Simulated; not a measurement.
Single-point calculation, with input and output: Ni (part 1 of 2)

System: Ni (Fm-3m, 2 atoms in the cell).
Method: DFT, HSE06, PAW, plane waves, scalar-relativistic, no spin polarisation (unnamed code).

The structure derives from an entry of the Crystallography Open Database. It belongs to a series of runs on one base structure; here: no spin polarisation.

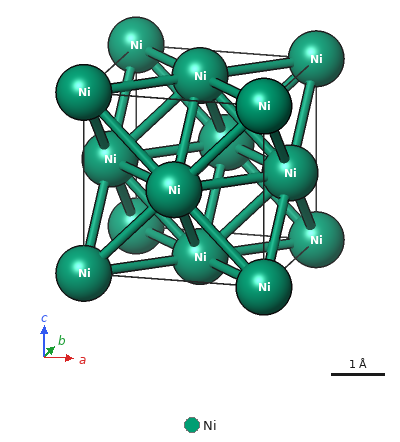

Fig. 1: The structure as given in the input (ball-and-stick view of the cell 2 times as large as that of the calculation, set on its symmetry axes, seen slightly off an axis). An atom can appear more than once, as a periodic image. Near neighbours in the periodic cell (some may lie outside the picture): Ni has 12 Ni at 2.52 Å.

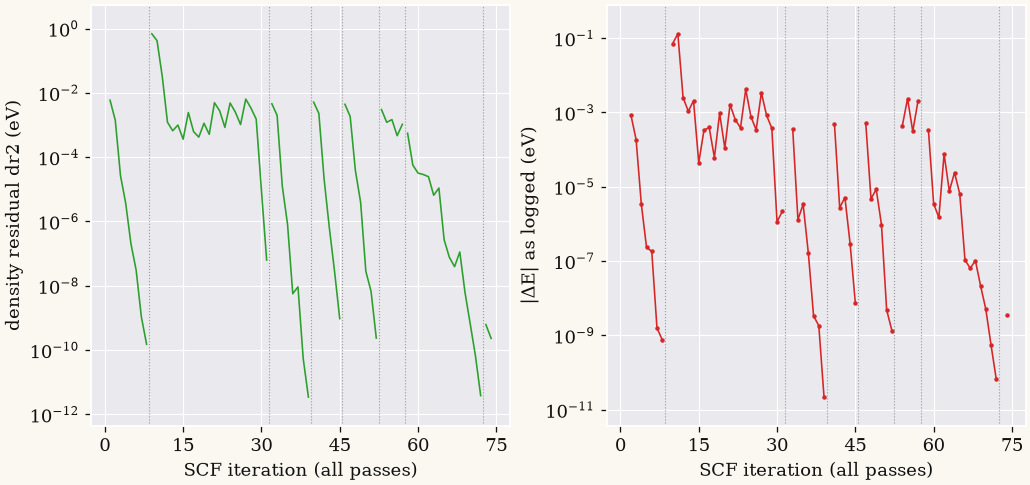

Fig. 2: Convergence of the self-consistent field: density residual dr2 and size of the energy change against the SCF iteration. The run starts with a semilocal functional; after that each stretch between dotted lines is one SCF of the hybrid functional between two exact rebuilds of the exchange operator by the outer loop. Early passes are stopped at a loose threshold. The 8 passes take 2 to 23 iterations each, 74 in all.

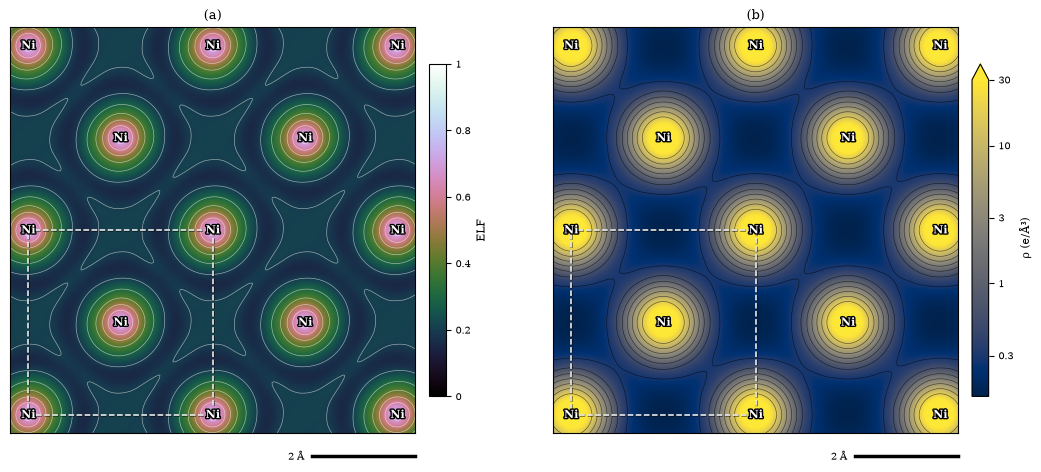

Fig. 3: (a) electron localisation function; (b) valence pseudo-density on the (100) plane of the conventional cell. Ni–Ni (2.52 Å): ρ at the midpoint is about 0.29 e/Å³; the ELF is about 0.20 at the midpoint; no localised pair between them. Away from the nuclei the density in this plane falls to 0.15 e/Å³ at its lowest. The strong features right at Ni lie inside the PAW spheres (semicore, d or f shells) and say nothing about bonding. In a PAW calculation such maps are meaningful between the atoms, not at the nuclei.

The input and output of the run follow.

The input:
```yaml
crystal:
  lattice:
    - [0.0, -1.781, -1.781]
    - [-3.562, -1.781, -1.781]
    - [0.0, 1.781, -1.781]
  atoms:
    - { symbol: Ni, position: [0.0, 0.0, 0.0] }
    - { symbol: Ni, position: [0.0, 0.5, 0.5] }
hamiltonian:
  xc: hse06
  pseudopotentials: { kind: paw }
basis:
  ecutwfc: 420
kpoints:
  mp_grid: { grid: [6, 4, 5] }
scf:
  occupations: { method: gaussian, width: 0.1 }
  lower_state_search: "off"
output:
  forces: true
  stress: true
  write_density: true
  write_potential: true
  elf: true
  volumetric_format: npy
```

Run as:
```bash
dft run input.yaml --threads 4 --pin off --max-ram 10240MiB --backend cpu --events-out ev --progress --plain --runs-dir out
```

What the program printed:
```
Warning: crystal.symmetry: narrowed to the stabiliser of the k-point mesh — unitary ops 32 → 8; excluded 24 operations that carry a point of the 6×4×5 mesh (shift [0, 0, 0]) off the mesh (the run samples exactly the mesh kpoints.mp_grid names, as under crystal.symmetry.detect: false, and its converged state has the mesh's symmetry, not the crystal's; ε∞, the Born charges and the force constants of a linear response (`dielectric:` by the response, `phonons.method: dfpt`) are averaged over those of the crystal's operations that the state keeps within a tolerance, where `mesh_tensors`, `unaveraged_element` or `gamma_mean_max_change_ev_ang2` stands beside them; a row that `dielectric.field_direction` solves alone is averaged likewise, with nothing beside; a Γ-centred mesh of equal divisions is mapped onto itself by every operation and keeps the whole group, as does a half-shifted one under kpoints.further_shifts: images)
Warning: output.stress: scf.convergence.dr2_threshold = 1e-7 eV (the SCF's general default) is looser than the 2e-10 eV advised for a printed stress (1e-10 eV for each atom of the cell: 2). What an SCF threshold leaves in a stress goes as its square root, and in the free energy as the threshold itself, and one threshold admits the most on a small cell: of the crystals measured, under no hybrid functional and no lock of the moments, on runs that ended without the residual-converged pass, on stresses that held no estimate of that error, the worst erred by over 100 MPa in a component at 1e-7 eV an atom and by under 5 at 1e-10. Set scf.convergence.dr2_threshold to 2e-10 eV or tighter. The threshold is an SCF's pass mark: one that does not reach it within its budget of iterations ends unconverged, or closes short of it on a stop that the run arms, and scf.convergence.dr2_threshold's page says what that costs each kind of run
Warning: output.stress: scf.exx.energy_threshold = 1e-6 eV is looser than the 2e-8 eV advised for a stress under a hybrid functional (1e-8 eV for each atom of the cell: 2). Every SCF of the exchange loop can meet its threshold on dr2 while the loop round them stops early: no threshold on dr2 bounds what that leaves in the stress. Set scf.exx.energy_threshold to 2e-8 eV or tighter. The threshold is the loop's pass mark: a loop that does not reach it within its budget of cycles ends unconverged, and scf.exx.energy_threshold's page has the law
Engine: dft, x86_64-unknown-linux-gnu
Pseudopotentials: kind: paw
Pseudopotential: Ni, paw, valence charge 18, recommended cutoff 420 eV (normal), Ni.paw
Functional definition: HSE06
  parameter a = 0.25
  parameter omega = 0.11/bohr
  exchange = pbe_x - a*pbe_x_sr(omega) + a*exact_x_sr(omega)
  correlation = pbe_c
Crystal: 2 atoms, lattice volume = 22.597 Å³
Basis set: ecut = 420 eV, 451 PW (Γ), exchange–correlation on 36×60×36 points (8 copies of the dense FFT grid, shifted against one another)
Bands: 22, of which v1, the nominal top of the filled ones, is band 18 counted from 1 (17 counted from 0)
Symmetry: 8 space group operations
k-points: 42 of 120
Non-local potential: Ni, projectors of the file, l = 0: 3, l = 1: 2, l = 2: 3, l = 3: 1
PAW form: soft (Blöchl's): semilocal exchange-correlation on the pseudo side does not see the compensation charge
PAW frozen core: Ni, regenerated for the run's functional, and the local potential with it (the file was generated under x = pbe(κ = 0.804, μ = 0.2195149727645171), c = pbe(β = 0.06672455060314922))
PAW one-centre angular grid: Ni, 590 points (default); XC on 96 Gauss nodes
Initial density: superposition of atomic densities (neutral atoms: chi_scale 0, normalization atom), corrected by the library's trained network
Initial wavefunctions: pseudopotential atomic-orbital guess
Functional: x = pbe(κ = 0.804, μ = 0.2195149727645171), c = pbe(β = 0.06672455060314922), warm-up for x = pbe(κ = 0.804, μ = 0.2195149727645171) + 0.25 (exact − pbe) at short range (hse, ω = 0.20786987370883472 Å⁻¹), c = pbe(β = 0.06672455060314922); [...]
SCF iter   1: F=—  HF=-11679.277200 eV  |F-HF|=—  |Δ(HF+E_count)|=         —  Δρ=8.07e-3  dr2=5.90e-3  ethr=1.77e-3  ⟨swp⟩=5.9  Hψ=3985  notcnv=0
preconditioner: auto → none  [metal: Δε(μ)=0.010 eV  Ē_g=7.897 eV  σ=0.100 eV  W_gap=0.06  n_scr=6 (ndim 8)  ℏωp=34.9 eV  f_vac=0.000  D(μ)=7.95/eV (n_scr^D=204)  sad-step TF]
SCF iter   2: F=—  HF=-11679.276337 eV  |F-HF|=—  |Δ(HF+E_count)|=   8.63e-4  Δρ=3.47e-3  dr2=1.41e-3  ethr=1.64e-5  ⟨swp⟩=2.4  Hψ=1769  notcnv=0  defer=1
iter 3 solved again at ethr=7.77e-8 eV; its pass at ethr=3.92e-6 eV (dr2=2.80e-5 eV) is discarded
SCF iter   3: F=—  HF=-11679.276150 eV  |F-HF|=—  |Δ(HF+E_count)|=   1.87e-4  Δρ=6.46e-4  dr2=2.67e-5  ethr=7.77e-8  ⟨swp⟩=4.0  Hψ=4236  notcnv=0
SCF iter   4: F=—  HF=-11679.276146 eV  |F-HF|=—  |Δ(HF+E_count)|=   3.41e-6  Δρ=3.06e-4  dr2=3.65e-6  ethr=7.42e-8  ⟨swp⟩=2.0  Hψ=1712  notcnv=0
SCF iter   5: F=—  HF=-11679.276146 eV  |F-HF|=—  |Δ(HF+E_count)|=   2.34e-7  Δρ=6.72e-5  dr2=2.03e-7  ethr=1.02e-8  ⟨swp⟩=3.0  Hψ=1810  notcnv=0
SCF iter   6: F=—  HF=-11679.276146 eV  |F-HF|=—  |Δ(HF+E_count)|=   1.82e-7  Δρ=2.16e-5  dr2=3.05e-8  ethr=5.65e-10  ⟨swp⟩=3.9  Hψ=2351  notcnv=0
SCF iter   7: F=—  HF=-11679.276146 eV  |F-HF|=—  |Δ(HF+E_count)|=   1.58e-9  Δρ=4.69e-6  dr2=1.07e-9  ethr=8.48e-11  ⟨swp⟩=2.9  Hψ=1809  notcnv=0
SCF iter   8: F=-11679.276146 eV  HF=-11679.276146 eV  |F-HF|=1.16e-10  |Δ(HF+E_count)|=  7.64e-10  Δρ=1.67e-6  dr2=1.51e-10  ethr=2.96e-12  ⟨swp⟩=4.0  Hψ=2560  notcnv=0
SCF 1 converged in 8 iterations: F = -11679.276146 eV  dr2 = 1.51e-10
  greatest PAW one-centre occupation: 1.000 electrons in one spin orbital (limit 2), on the Ni atom at site 1 (counted from 0), in its partial waves of l = 1
Initial density: handed on by an earlier stage of this run
Initial wavefunctions: those handed on with the density
Functional: x = pbe(κ = 0.804, μ = 0.2195149727645171) + 0.25 (exact − pbe) at short range (hse, ω = 0.20786987370883472 Å⁻¹), c = pbe(β = 0.06672455060314922); HSE06 as pw.x's `hse` composes it (authors' and Libxc's form: `xc: wpbeh`)
Exchange kernel: α = 0.2500, screened, ω = 0.2079 Å⁻¹, Wigner–Seitz truncation, v(0) = 1015.8075 eV·Å³, q-mesh 6×4×5, nearest image of the exchange supercell L = 12.59 Å, pair-density grid 12×18×12, without the augmentation charges, whose exchange is taken in its separable form by FFT convolution over the k-point  [...]
Frozen-core exchange: fock
iter 1 solved again at ethr=1.64e-3 eV; its pass at ethr=1.00e-1 eV (dr2=5.92e-1 eV) is discarded
SCF iter   1: F=—  HF=-11674.558577 eV  |F-HF|=—  |Δ(HF+E_count)|=         —  Δρ=6.87e-2  dr2=6.86e-1  ethr=1.64e-3  ⟨swp⟩=2.0  Hψ=3696  notcnv=0
preconditioner: auto → none  [metal: Δε(μ)=0.027 eV  Ē_g=9.726 eV  σ=0.100 eV  W_gap=0.15  n_scr=6 (ndim 8)  ℏωp=34.9 eV  f_vac=0.000  D(μ)=3.54/eV (n_scr^D=58)]
SCF iter   2: F=—  HF=-11674.629958 eV  |F-HF|=—  |Δ(HF+E_count)|=   7.14e-2  Δρ=5.98e-2  dr2=4.19e-1  ethr=1.64e-3  ⟨swp⟩=3.4  Hψ=2439  notcnv=0
SCF iter   3: F=—  HF=-11674.498682 eV  |F-HF|=—  |Δ(HF+E_count)|=   1.31e-1  Δρ=1.40e-2  dr2=3.27e-2  ethr=1.11e-3  ⟨swp⟩=3.0  Hψ=2267  notcnv=0
SCF iter   4: F=—  HF=-11674.501205 eV  |F-HF|=—  |Δ(HF+E_count)|=   2.52e-3  Δρ=2.78e-3  dr2=1.22e-3  ethr=7.35e-5  ⟨swp⟩=3.1  Hψ=1999  notcnv=0
SCF iter   5: F=—  HF=-11674.502288 eV  |F-HF|=—  |Δ(HF+E_count)|=   1.08e-3  Δρ=1.62e-3  dr2=6.62e-4  ethr=1.35e-6  ⟨swp⟩=4.0  Hψ=2661  notcnv=0
SCF iter   6: F=—  HF=-11674.504349 eV  |F-HF|=—  |Δ(HF+E_count)|=   2.06e-3  Δρ=2.23e-3  dr2=9.95e-4  ethr=2.29e-7  ⟨swp⟩=4.1  Hψ=3072  notcnv=0
Mixer restart at iter 6: flushing history
SCF iter   7: F=—  HF=-11674.504305 eV  |F-HF|=—  |Δ(HF+E_count)|=   4.42e-5  Δρ=1.49e-3  dr2=3.61e-4  ethr=2.29e-7  ⟨swp⟩=3.0  Hψ=1904  notcnv=0
SCF iter   8: F=—  HF=-11674.504637 eV  |F-HF|=—  |Δ(HF+E_count)|=   3.32e-4  Δρ=3.96e-3  dr2=2.44e-3  ethr=2.29e-7  ⟨swp⟩=4.1  Hψ=3038  notcnv=0  recentre
SCF iter   9: F=—  HF=-11674.504241 eV  |F-HF|=—  |Δ(HF+E_count)|=   3.96e-4  Δρ=1.35e-3  dr2=6.23e-4  ethr=2.29e-7  ⟨swp⟩=4.3  Hψ=3041  notcnv=0
SCF iter  10: F=—  HF=-11674.504180 eV  |F-HF|=—  |Δ(HF+E_count)|=   6.10e-5  Δρ=5.29e-5  dr2=4.19e-4  ethr=2.29e-7  ⟨swp⟩=3.5  Hψ=2247  notcnv=0
SCF iter  11: F=—  HF=-11674.505126 eV  |F-HF|=—  |Δ(HF+E_count)|=   9.47e-4  Δρ=2.21e-3  dr2=1.13e-3  ethr=5.74e-10  ⟨swp⟩=5.0  Hψ=3855  notcnv=0
SCF iter  12: F=—  HF=-11674.505018 eV  |F-HF|=—  |Δ(HF+E_count)|=   1.09e-4  Δρ=3.03e-4  dr2=5.12e-4  ethr=5.74e-10  ⟨swp⟩=5.0  Hψ=3864  notcnv=0
SCF iter  13: F=—  HF=-11674.506648 eV  |F-HF|=—  |Δ(HF+E_count)|=   1.63e-3  Δρ=6.69e-3  dr2=4.92e-3  ethr=5.74e-10  ⟨swp⟩=5.5  Hψ=4065  notcnv=0
SCF iter  14: F=—  HF=-11674.506012 eV  |F-HF|=—  |Δ(HF+E_count)|=   6.36e-4  Δρ=4.13e-3  dr2=2.76e-3  ethr=5.74e-10  ⟨swp⟩=5.0  Hψ=4003  notcnv=0
SCF iter  15: F=—  HF=-11674.505626 eV  |F-HF|=—  |Δ(HF+E_count)|=   3.86e-4  Δρ=1.67e-4  dr2=8.44e-4  ethr=5.74e-10  ⟨swp⟩=5.0  Hψ=4106  notcnv=0
SCF iter  16: F=—  HF=-11674.509785 eV  |F-HF|=—  |Δ(HF+E_count)|=   4.16e-3  Δρ=6.82e-3  dr2=4.83e-3  ethr=5.74e-10  ⟨swp⟩=5.7  Hψ=4121  notcnv=0
SCF iter  17: F=—  HF=-11674.509017 eV  |F-HF|=—  |Δ(HF+E_count)|=   7.67e-4  Δρ=3.88e-3  dr2=2.52e-3  ethr=5.74e-10  ⟨swp⟩=5.0  Hψ=4075  notcnv=0
SCF iter  18: F=—  HF=-11674.508678 eV  |F-HF|=—  |Δ(HF+E_count)|=   3.39e-4  Δρ=5.32e-4  dr2=1.03e-3  ethr=5.74e-10  ⟨swp⟩=5.0  Hψ=4058  notcnv=0
SCF iter  19: F=—  HF=-11674.512064 eV  |F-HF|=—  |Δ(HF+E_count)|=   3.39e-3  Δρ=7.15e-3  dr2=6.39e-3  ethr=5.74e-10  ⟨swp⟩=5.8  Hψ=4220  notcnv=0
SCF iter  20: F=—  HF=-11674.511234 eV  |F-HF|=—  |Δ(HF+E_count)|=   8.30e-4  Δρ=4.00e-3  dr2=3.34e-3  ethr=5.74e-10  ⟨swp⟩=5.0  Hψ=4066  notcnv=0
SCF iter  21: F=—  HF=-11674.510858 eV  |F-HF|=—  |Δ(HF+E_count)|=   3.77e-4  Δρ=2.00e-4  dr2=1.52e-3  ethr=5.74e-10  ⟨swp⟩=5.0  Hψ=4114  notcnv=0
SCF iter  22: F=—  HF=-11674.510859 eV  |F-HF|=—  |Δ(HF+E_count)|=   1.14e-6  Δρ=2.76e-4  dr2=9.22e-6  ethr=5.74e-10  ⟨swp⟩=4.9  Hψ=3369  notcnv=0  recentre
SCF iter  23: F=-11674.510857 eV  HF=-11674.510857 eV  |F-HF|=1.12e-7  |Δ(HF+E_count)|=   2.16e-6  Δρ=2.44e-5  dr2=6.29e-8  ethr=5.74e-10  ⟨swp⟩=4.5  Hψ=3062  notcnv=0
SCF 2 converged in 23 iterations: F = -11674.510857 eV  dr2 = 6.29e-8
  greatest PAW one-centre occupation: 1.002 electrons in one spin orbital (limit 2), on the Ni atom at site 1 (counted from 0), in its partial waves of l = 1
hybrid outer 1: dexx = +1.757e-1 eV, tail = 1.41e-2 eV
Exchange kernel: α = 0.2500, screened, ω = 0.2079 Å⁻¹, Wigner–Seitz truncation, v(0) = 1015.8075 eV·Å³, q-mesh 6×4×5, nearest image of the exchange supercell L = 12.59 Å, pair-density grid 12×18×12, without the augmentation charges, whose exchange is taken in its separable form by FFT convolution over the k-point  [...]
Frozen-core exchange: fock
```

Run time: the unnamed-code run behind this (2 atoms in its input) took 27 s of wall time on 4 threads of Intel Xeon at 2.7 GHz, with a peak memory of 0.72 GiB. The host was shared, and the unnamed code was a development build.
